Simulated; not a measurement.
# How the atoms of PdTe vibrate

PdTe in the hexagonal space group P6₃/mmc. The arrows show how the atoms move in three of the vibrations at the zone centre; half a period later all arrows turn round. Modes computed with PBEsol+D3(BJ) by linear response (a plane-wave cutoff of 420 eV and 12 × 12 × 8 k-points), at the computed lattice constants.

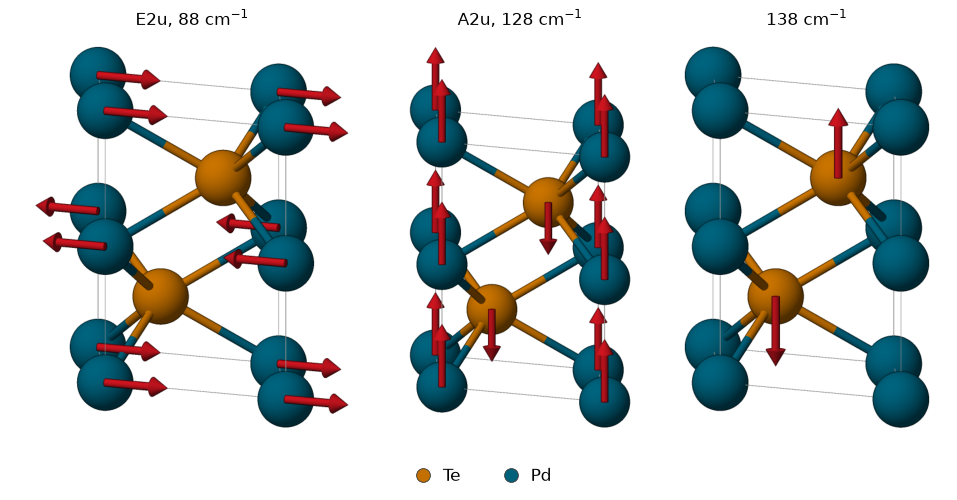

- The E2u mode at 88 cm⁻¹ is twofold, so the motion can also point elsewhere; in it the Te atoms stay at rest and the Pd atoms move.
- The A2u mode at 128 cm⁻¹: Pd has 55 % of the kinetic energy.
- The mode at 138 cm⁻¹: only Te atoms move.

Cost of the run (DFPT phonons, PBEsol+D3(BJ), TePd, 4 atoms, k-mesh 12×12×8, cutoff 420 eV): 4.9 s of wall time on 1 × NVIDIA GB200 with 16 threads of Arm Neoverse V2, shared host.
